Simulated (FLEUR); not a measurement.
# CrSe2: which magnetic order is lowest, part 2 of 3

Aim: find out whether CrSe2 carries moments, and which collinear order costs least.

FLEUR MaX-R8.1; PBEsol; all-electron FLAPW, Dirac cores, scalar-relativistic bands.

So far, largest spin moment in the muffin-tin sphere (μB): step 2 (run 1 (ferro +)) 2.53.

**3. Run 2 (antiferro q=(0,1/2,1/2) +-)**

Another pattern of signs weighs the neighbour shells otherwise.

This order needs a doubled cell of 6 atoms. Its mesh is not equivalent to the first one. The k list default-1 (kpts.xml, not shown) is a Γ-centred 8×4×4 mesh.

Input file inp.xml:

```
<?xml version="1.0" encoding="UTF-8" standalone="no"?>
<fleurInput fleurInputVersion="0.39">
   <comment>
      CrSe2
   </comment>
   <calculationSetup>
      <cutoffs Kmax="3.6" Gmax="10.8" GmaxXC="10.8" numbands="0"/>
      <scfLoop itmax="130" minDistance="0.00002" maxIterBroyd="15" imix="Anderson" alpha="0.05" precondParam="0.0" spinf="2.0" sdNocoIR="T"/>
      <coreElectrons ctail="T" frcor="F" kcrel="0" coretail_lmax="0"/>
      <xcFunctional name="PBEs" relativisticCorrections="F"/>
      <magnetism jspins="2"/>
      <soc l_soc="F" theta="0.0" phi="0.0" spav="F"/>
      <expertModes spex="0" secvar="F"/>
      <geometryOptimization l_f="F" forcealpha="1.0" forcemix="BFGS" epsdisp="0.00001" epsforce="0.00001"/>
      <ldaU l_linMix="F" mixParam="0.05" spinf="1.0"/>
   </calculationSetup>
   <cell>
      <bzIntegration valenceElectrons="92.0" mode="hist" fermiSmearingEnergy="0.00110248">
         <kPointListSelection listName="default-1"/>
         <xi:include xmlns:xi="http://www.w3.org/2001/XInclude" href="kpts.xml"> </xi:include>
      </bzIntegration>
      <xi:include xmlns:xi="http://www.w3.org/2001/XInclude" href="sym.xml"> </xi:include>
      <bulkLattice scale="1.0">
         <bravaisMatrix>
            <row-1>    6.6670781183708128     0.0000000000000000     0.0000000000000000</row-1>
            <row-2>   -6.6670781183708128    11.5477180388949066     0.0000000000000000</row-2>
            <row-3>   -3.3335390591854064     5.7738590194474533    10.9094396806507401</row-3>
         </bravaisMatrix>
      </bulkLattice>
   </cell>
   <atomSpecies>
      <species name="Chromium (3.000" element="Cr" atomicNumber="24">
         <mtSphere radius="2.29" gridPoints="757" logIncrement="0.016"/>
         <atomicCutoffs lmax="8" lnonsphr="6"/>
         <electronConfig flipSpins="F">
            <coreConfig>(1s1/2) (2s1/2) (2p1/2) (2p3/2)</coreConfig>
            <valenceConfig>(3s1/2) (3p1/2) (3p3/2) (4s1/2) (3d3/2) (3d5/2)</valenceConfig>
            <stateOccupation state="(4s1/2)" spinUp="0.5" spinDown="0.5"/>
            <stateOccupation state="(3d3/2)" spinUp="1.0" spinDown="1.0"/>
            <stateOccupation state="(3d5/2)" spinUp="3.0" spinDown="0.0"/>
         </electronConfig>
         <energyParameters s="4" p="4" d="3" f="4"/>
         <lo type="SCLO" l="0" n="3" eDeriv="0"/>
         <lo type="SCLO" l="1" n="3" eDeriv="0"/>
      </species>
      <species name="Chromium (-3.000" element="Cr" atomicNumber="24">
         <mtSphere radius="2.29" gridPoints="757" logIncrement="0.016"/>
         <atomicCutoffs lmax="8" lnonsphr="6"/>
         <electronConfig flipSpins="F">
            <coreConfig>(1s1/2) (2s1/2) (2p1/2) (2p3/2)</coreConfig>
            <valenceConfig>(3s1/2) (3p1/2) (3p3/2) (4s1/2) (3d3/2) (3d5/2)</valenceConfig>
            <stateOccupation state="(4s1/2)" spinUp="0.5" spinDown="0.5"/>
            <stateOccupation state="(3d3/2)" spinUp="1.0" spinDown="1.0"/>
            <stateOccupation state="(3d5/2)" spinUp="0.0" spinDown="3.0"/>
         </electronConfig>
         <energyParameters s="4" p="4" d="3" f="4"/>
         <lo type="SCLO" l="0" n="3" eDeriv="0"/>
         <lo type="SCLO" l="1" n="3" eDeriv="0"/>
      </species>
      <species name="Selenium (Se)" element="Se" atomicNumber="34">
         <mtSphere radius="2.29" gridPoints="757" logIncrement="0.016"/>
         <atomicCutoffs lmax="8" lnonsphr="6"/>
         <electronConfig flipSpins="F">
            <coreConfig>(1s1/2) (2s1/2) (2p1/2) (2p3/2) (3s1/2) (3p1/2) (3p3/2)</coreConfig>
            <valenceConfig>(4s1/2) (3d3/2) (3d5/2) (4p1/2) (4p3/2)</valenceConfig>
            <stateOccupation state="(4p1/2)" spinUp="0.666667" spinDown="0.666667"/>
            <stateOccupation state="(4p3/2)" spinUp="1.333333" spinDown="1.333333"/>
         </electronConfig>
         <energyParameters s="4" p="4" d="3" f="4"/>
      </species>
   </atomSpecies>
   <atomGroups>
      <atomGroup species="Chromium (3.000">
         <relPos label="                   1">.0000000000 .0000000000 .0000000000</relPos>
         <force calculate="T" relaxXYZ="TTT"/>
      </atomGroup>
      <atomGroup species="Chromium (-3.000">
         <relPos label="                   2">.0000000000 1.000/2.000 .0000000000</relPos>
         <force calculate="T" relaxXYZ="TTT"/>
      </atomGroup>
      <atomGroup species="Selenium (Se)">
         <relPos label="                   3">-1.000/3.000 -.2097588400 -.2471489900</relPos>
         <relPos label="                   5">1.000/3.000 .2097588400 .2471489900</relPos>
         <force calculate="T" relaxXYZ="TTT"/>
      </atomGroup>
      <atomGroup species="Selenium (Se)">
         <relPos label="                   4">-1.000/3.000 .2902411600 -.2471489900</relPos>
         <relPos label="                   6">1.000/3.000 -.2902411600 .2471489900</relPos>
         <force calculate="T" relaxXYZ="TTT"/>
      </atomGroup>
   </atomGroups>
   <output dos="F" band="F" slice="F">
      <bandDOS minEnergy="-.5*Htr" maxEnergy="0.5*Htr" sigma="0.015" storeEVData="T"/>
      <plotting iplot="0" polar="F">
         <plot TwoD="T" vec1="  1.0  0.0  0.0" vec2="  0.0  1.0  0.0" vec3="  0.0  0.0  1.0" zero="  0.0  0.0  0.0" file="plot"/>
      </plotting>
      <moessbauerParams electricFieldGradient="F" isomerShift="F" coreHyperfine="F" valenceHyperfine="F"/>
   </output>
</fleurInput>
```

Input file crystal.txt:

```
CrSe2
&input film=F cartesian=F /
3.52806580360  0.00000000000  0.00000000000
-3.52806580360  6.11078922420  0.00000000000
-1.76403290180  3.05539461210  5.77302686280
1.8897261246
1.0 1.0 1.0

6
24 0.00000000000  0.00000000000  0.00000000000 : 3.000
24 0.00000000000  0.50000000000  0.00000000000 : -3.000
34 0.66666666500  0.79024116000  0.75285101000
34 0.66666666500  0.29024116000  0.75285101000
34 0.33333333500  0.20975884000  0.24714899000
34 0.33333333500  0.70975884000  0.24714899000

&kpt div1=8 div2=4 div3=4 gamma=T /
```

On the command line:

```sh
$ OMP_NUM_THREADS=1 inpgen -f crystal.txt > inpgen.log  # inp.xml is then edited as shown
$ OMP_NUM_THREADS=1 mpirun -n 4 fleur_MPI > fleur.log
```

Log:

```text
[banner, memory and clock lines left out]
Welcome to FLEUR        (www.flapw.de)
      MaX-Release 8.1          (www.max-centre.eu)

 ========== k-point set info ==========
 Selected k-point list: default-1
 k-point list type: mesh
 8 x 4 x 4
 Number of k points: 68

 ------------Calculation Setup---------------------------
 Number of PE/node        :            4
 Number of OMP-threads    :            1
 k-points in parallel     :            4
 pe's per k-point         :            1
 No of k-point loops      :           17
 Eigenvalue solver        :       lapack
 Number of basis functions:          715
 Approximate size of matrices (H+S) per k-point:         0.008 GB
 Iteration:     1   Distance:      23.88641066 me/bohr^3
 Iteration:     2   Distance:      16.59846718 me/bohr^3
 Iteration:     3   Distance:       7.60767302 me/bohr^3
 Iteration:     4   Distance:       6.88212444 me/bohr^3
 Iteration:     5   Distance:       5.36511362 me/bohr^3
 Iteration:     6   Distance:       2.60471638 me/bohr^3
 Iteration:     7   Distance:       1.03678936 me/bohr^3
 Iteration:     8   Distance:       0.74269533 me/bohr^3
 Iteration:     9   Distance:       0.11497819 me/bohr^3
 Iteration:    10   Distance:       0.11372755 me/bohr^3
 Iteration:    11   Distance:       0.04122977 me/bohr^3
 Iteration:    12   Distance:       0.03689436 me/bohr^3
 Iteration:    13   Distance:       0.01801546 me/bohr^3
 Iteration:    14   Distance:       0.00810910 me/bohr^3
 Iteration:    15   Distance:       0.00736690 me/bohr^3
 Iteration:    16   Distance:       0.00600408 me/bohr^3
 Iteration:    17   Distance:       0.00450339 me/bohr^3
 Iteration:    18   Distance:       0.00244304 me/bohr^3
 Iteration:    19   Distance:       0.00179939 me/bohr^3
 Iteration:    20   Distance:       0.00055243 me/bohr^3
 Iteration:    21   Distance:       0.00023974 me/bohr^3
 Iteration:    22   Distance:       0.00012303 me/bohr^3
 Iteration:    23   Distance:       0.00010290 me/bohr^3
 Iteration:    24   Distance:       0.00003069 me/bohr^3
 Iteration:    25   Distance:       0.00001213 me/bohr^3

 ********************************************************************
 Run finished successfully
 Stop message:
   all done
 ********************************************************************

--- out.xml (last complete iteration) ---
<iteration numberForCurrentRun="   25" overallNumber="   25">
         [... left out ...]
         <bandgap value="0.0143191616" units="eV"/>
         <sumValenceSingleParticleEnergies value="-85.2272045826" units="Htr"/>
         <FermiEnergy value="0.2178210566" units="Htr"/>
         <valenceDensity>
            <mtCharges spin="1">
               <mtCharge atomType="1" total="7.4799896" s="1.1294525" p="3.1332392" d="3.2014216" f="0.0133651"/>
               <mtCharge atomType="2" total="5.0371307" s="1.1139735" p="3.1133038" d="0.7938592" f="0.0130400"/>
               <mtCharge atomType="3" total="7.0904473" s="0.7843661" p="1.2982893" d="5.0026822" f="0.0039292"/>
               <mtCharge atomType="4" total="7.0623762" s="0.7835912" p="1.2684006" d="5.0035859" f="0.0052118"/>
            </mtCharges>
            <mtCharges spin="2">
               <mtCharge atomType="1" total="5.0371306" s="1.1139735" p="3.1133038" d="0.7938592" f="0.0130400"/>
               <mtCharge atomType="2" total="7.4799896" s="1.1294525" p="3.1332392" d="3.2014216" f="0.0133651"/>
               <mtCharge atomType="3" total="7.0623762" s="0.7835912" p="1.2684006" d="5.0035859" f="0.0052118"/>
               <mtCharge atomType="4" total="7.0904473" s="0.7843661" p="1.2982893" d="5.0026822" f="0.0039292"/>
            </mtCharges>
            <spinDependentCharge spin="1" total="46.0000000" interstitial="5.1772329" mtSpheres="40.8227671"/>
            <spinDependentCharge spin="2" total="46.0000000" interstitial="5.1772329" mtSpheres="40.8227671"/>
            <totalCharge value="92.0000000000"/>
         </valenceDensity>
         [... left out ...]
         <magneticMomentsInMTSpheres units="muBohr">
            <globalMagMoment atomType="1" vec="0.00000   0.00000   2.44286"/>
            <localMagMoment atomType="1" vec="0.00000   0.00000   2.44286"/>
            <globalMagMoment atomType="2" vec="0.00000   0.00000  -2.44286"/>
            <localMagMoment atomType="2" vec="0.00000   0.00000  -2.44286"/>
            <globalMagMoment atomType="3" vec="0.00000   0.00000   0.02807"/>
            <localMagMoment atomType="3" vec="0.00000   0.00000   0.02807"/>
            <globalMagMoment atomType="4" vec="0.00000   0.00000  -0.02807"/>
            <localMagMoment atomType="4" vec="0.00000   0.00000  -0.02807"/>
         </magneticMomentsInMTSpheres>
         [... left out ...]
         <totalEnergy value="   -11814.0369385702" units="Htr">
            <sumOfEigenvalues value="    -6844.5878334787">
               <coreElectrons value="-6759.3606288961"/>
               <valenceElectrons value="-85.2272045826"/>
            </sumOfEigenvalues>
            <densityCoulombPotentialIntegral value="-18335.6047160821"/>
            <densityEffectivePotentialIntegral value="-18913.8957303460"/>
            <chargeDenXCDenIntegral value="-440.9421918350"/>
            <FockExchangeEnergyValence value="0.0000000000"/>
            <FockExchangeEnergyCore value="0.0000000000"/>
         [... left out ...]
            <tkbTimesEntropy value="0.0004661358"/>
            <freeEnergy value="-11814.0374047060"/>
            <extrapolationTo0K value="-11814.0371716381"/>
         </totalEnergy>
         <densityConvergence units="me/bohr^3">
            <chargeDensity spin="1" distance="0.0000074394"/>
            <chargeDensity spin="2" distance="0.0000074739"/>
            <overallChargeDensity distance="0.0000121340"/>
            <spinDensity distance="0.0000086704"/>
         </densityConvergence>
      </iteration>
```

It took 2.7 min on 4 MPI ranks of Intel Xeon 6975P-C (Granite Rapids), shared host; peak memory 0.66 GiB.

Spin moment in the muffin-tin sphere by atom:

```csv
atom,spin moment in the muffin-tin sphere (μB)
Cr1,2.44
Cr2,-2.44
Se3,0.03
Se4,-0.03
Se5,0.03
Se6,-0.03
```

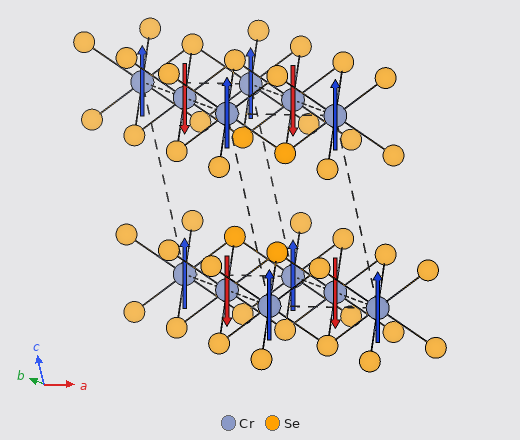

Spin moment in the muffin-tin sphere as arrows, the longest 2.44 μB. Up and down stand for the sign. Arrows give size and sign along the axis of quantisation, drawn up and down the page. The two directions have two colours. Some periodic images of atoms are drawn too.

Read from the output:

* free energy: -321476.3349 eV
* program's band gap on this mesh (in a metal only a level spacing): 0.01432 eV
* magnetization: 0 μB
* final state: antiferromagnetic

It lies 95.3 meV a seeded atom over the first start, and its largest moment is 2.44 μB against 2.53 μB.

**4. Start 3: antiferro q=(0,0,1/2) +-**

Reversing part of the moments tests the sign of the couplings between them.

This order needs a doubled cell of 6 atoms. The mesh is halved along the doubled vector, so that both cells sample the same points. The k list default-1 (kpts.xml, not shown) is a Γ-centred 8×8×2 mesh.

inp.xml, as its differences from that of step 3:

```diff
@@ -24,5 +24,5 @@
          <bravaisMatrix>
-            <row-1>    6.6670781183708128     0.0000000000000000     0.0000000000000000</row-1>
-            <row-2>   -6.6670781183708128    11.5477180388949066     0.0000000000000000</row-2>
-            <row-3>   -3.3335390591854064     5.7738590194474533    10.9094396806507401</row-3>
+            <row-1>    6.6670781183330181     0.0000000000188973     0.0000000000000000</row-1>
+            <row-2>   -3.3335390591665091     5.7738590194852479     0.0000000000000000</row-2>
+            <row-3>    0.0000000000000000     0.0000000000000000    21.8188793613014802</row-3>
          </bravaisMatrix>
@@ -77,3 +77,3 @@
       <atomGroup species="Chromium (-3.000">
-         <relPos label="                   2">.0000000000 1.000/2.000 .0000000000</relPos>
+         <relPos label="                   2">.0000000000 .0000000000 1.000/2.000</relPos>
          <force calculate="T" relaxXYZ="TTT"/>
@@ -81,4 +81,4 @@
       <atomGroup species="Selenium (Se)">
-         <relPos label="                   3">-1.000/3.000 -.2097588400 -.2471489900</relPos>
-         <relPos label="                   5">1.000/3.000 .2097588400 .2471489900</relPos>
+         <relPos label="                   3">-1.000/3.000 1.000/3.000 .3764255050</relPos>
+         <relPos label="                   6">1.000/3.000 -1.000/3.000 -.3764255050</relPos>
          <force calculate="T" relaxXYZ="TTT"/>
@@ -86,4 +86,4 @@
       <atomGroup species="Selenium (Se)">
-         <relPos label="                   4">-1.000/3.000 .2902411600 -.2471489900</relPos>
-         <relPos label="                   6">1.000/3.000 -.2902411600 .2471489900</relPos>
+         <relPos label="                   4">-1.000/3.000 1.000/3.000 -.1235744950</relPos>
+         <relPos label="                   5">1.000/3.000 -1.000/3.000 .1235744950</relPos>
          <force calculate="T" relaxXYZ="TTT"/>
```

Input file crystal.txt:

```
CrSe2
&input film=F cartesian=F /
3.52806580358  0.00000000001  0.00000000000
-1.76403290179  3.05539461212  0.00000000000
0.00000000000  0.00000000000  11.54605372560
1.8897261246
1.0 1.0 1.0

6
24 0.00000000000  0.00000000000  0.00000000000 : 3.000
24 0.00000000000  0.00000000000  0.50000000000 : -3.000
34 0.66666666667  0.33333333333  0.37642550500
34 0.66666666667  0.33333333333  0.87642550500
34 0.33333333333  0.66666666667  0.12357449500
34 0.33333333333  0.66666666667  0.62357449500

&kpt div1=8 div2=8 div3=2 gamma=T /
```

Log:

```text
[banner, memory and clock lines left out]
Welcome to FLEUR        (www.flapw.de)
      MaX-Release 8.1          (www.max-centre.eu)

 ========== k-point set info ==========
 Selected k-point list: default-1
 k-point list type: mesh
 8 x 8 x 2
 Number of k points: 20

 [... set-up left out ...]
 Iteration:     1   Distance:      23.63779536 me/bohr^3
 Iteration:     2   Distance:      16.46661570 me/bohr^3
 Iteration:     3   Distance:       8.52935883 me/bohr^3
 Iteration:     4   Distance:       6.54910204 me/bohr^3
 Iteration:     5   Distance:       5.47275192 me/bohr^3
[...]
<sumOfEigenvalues value="    -6844.5165000018">
               <coreElectrons value="-6759.3117624934"/>
               <valenceElectrons value="-85.2047375084"/>
            </sumOfEigenvalues>
         [... left out ...]
            <freeEnergy value="-11814.0430358149"/>
            <extrapolationTo0K value="-11814.0428684947"/>
         </totalEnergy>
         <densityConvergence units="me/bohr^3">
            <chargeDensity spin="1" distance="0.0000044786"/>
            <chargeDensity spin="2" distance="0.0000044423"/>
            <overallChargeDensity distance="0.0000070378"/>
            <spinDensity distance="0.0000054823"/>
         </densityConvergence>
      </iteration>
```

Wall time 56 s (4 MPI ranks); peak memory 0.38 GiB.

Spin moment in the muffin-tin sphere by atom:

```csv
atom,spin moment in the muffin-tin sphere (μB)
Cr1,2.55
Cr2,-2.55
Se3,0.18
Se4,-0.18
Se5,-0.18
Se6,0.18
```

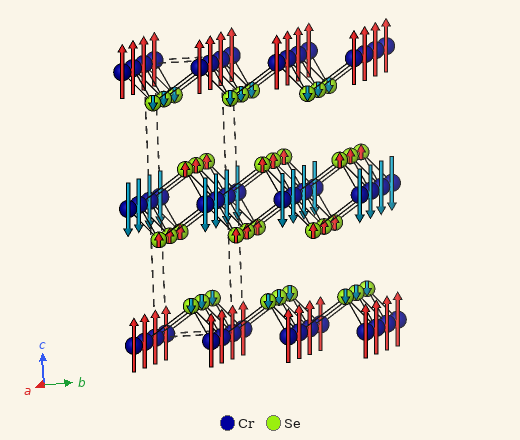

Spin moment in the muffin-tin sphere as arrows, the longest 2.55 μB. Up and down stand for the sign. Arrows give size and sign along the axis of quantisation, drawn up and down the page. Each arrow also spans its atom, so small moments look longer than they are. The two directions have two colours. Bonds to atoms that aren't drawn are left out. 3×3×1 cells are drawn. Some periodic images of atoms are drawn too.

Numbers from this step:

- free energy: -321476.4882 eV
- program's band gap on this mesh (in a metal only a level spacing): 2.03e-7 eV
- magnetization: 0 μB
- final state: antiferromagnetic

It lies 18.7 meV a seeded atom over the first start, and its largest moment is 2.55 μB against 2.53 μB.

(Part 2 of 3 ends here.)

[Logs and program files are shortened in this print: banners, set-up blocks, solver, clock and traceback lines can be left out without a mark of their own.]

[Logs are printed without paths, hosts, clocks, repeated set-up lines and the standing remarks that a program may print on its own settings, such as how far it seeks lower states.]

[Hosts, paths, dates, database ids (printed as entryN), source tags and the programs' standing remarks are cut or masked in the printed files.]

[Where a cell is said to come from a database of computed structures, the database is the Materials Project.]
